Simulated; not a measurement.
# WP₂: electron–phonon coupling and the meshes behind it

WP₂, orthorhombic, space group Cmc2₁ (No. 36), a = 3.151 Å, b = 11.137 Å and c = 4.951 Å. Computed with PBEsol. λ is the coupling constant of electrons and phonons, and the mesh of the coupling is the one on which the scattering of electrons was summed.

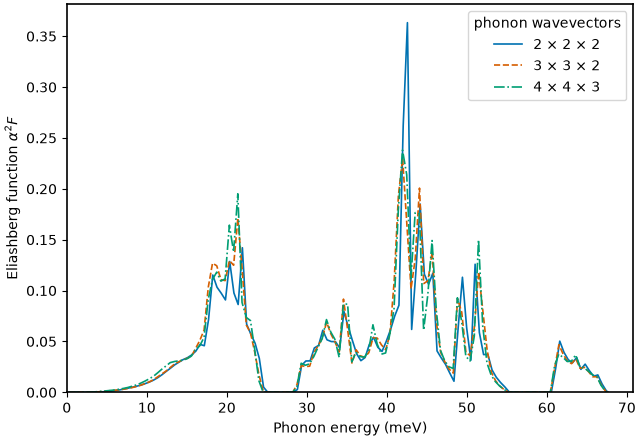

| phonon wavevectors | k-points | mesh of the coupling | λ | mean resistivity at 300 K (μΩ cm) |
| --- | --- | --- | --- | --- |
| 2 × 2 × 2 | 8 × 8 × 4 | 12 × 12 × 8 | 0.182 | 39.3 |
| 3 × 3 × 2 | 9 × 9 × 6 | 16 × 16 × 8 | 0.193 | 38.0 |
| 4 × 4 × 3 | 12 × 12 × 9 | 16 × 16 × 12 | 0.198 | 38.2 |

From the coarsest to the finest set of meshes λ goes from 0.182 to 0.198; the last step changes it by 2.2 %. The meshes of electrons and phonons grow together, so the change belongs to both. Halving the mesh of the coupling within the last run changes λ by 11 %, so it is settled no better than that. How far the last value still is from that of endlessly fine meshes can't be read off these runs.

Spin–orbit coupling is left out; with W in the crystal it can change these values noticeably.

Run times and hardware (DFPT phonons and electron-phonon coupling, PBEsol, P2W, 6 atoms, cutoff 420 eV), all on 1 × NVIDIA GB200 (shared by up to 2 runs) with 16 threads of Arm Neoverse V2, shared host:

| k-mesh | q-mesh | dense mesh | wall time |
| --- | --- | --- | --- |
| 8×8×4 | 2×2×2 | 12×12×8 | 26 s |
| 9×9×6 | 3×3×2 | 16×16×8 | 92 s |
| 12×12×9 | 4×4×3 | 16×16×12 | 7.2 min |
